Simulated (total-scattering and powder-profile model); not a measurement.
# A simulated diffractometer scan of SiC

Moissanite (SiC), hexagonal, space group P6₃mc (No. 186), a = 3.076 Å and c = 5.048 Å. The scan is simulated, not measured: kinematic lines for Co Kα₁ and Kα₂ radiation, an instrument's peak width, crystallites of 40 nm and a microstrain of 0.1 %, a background and counting noise; each point is the mean of 13 steps.

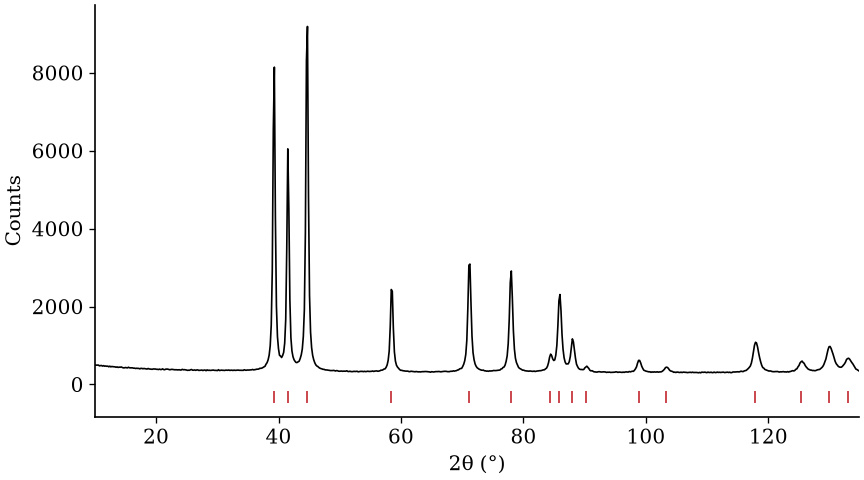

The ticks mark the lines that reach 0.4 % of the strongest; all 14 that reach 3 % of the strongest form maxima of their own. The highest peak, at 44.66°, is (101) with d = 2.356 Å. Kα₂ sets a second peak of half the height beside each line, 0.56° higher for (114) at 132.9°, where a line is 1.22° wide, so that the two merge.
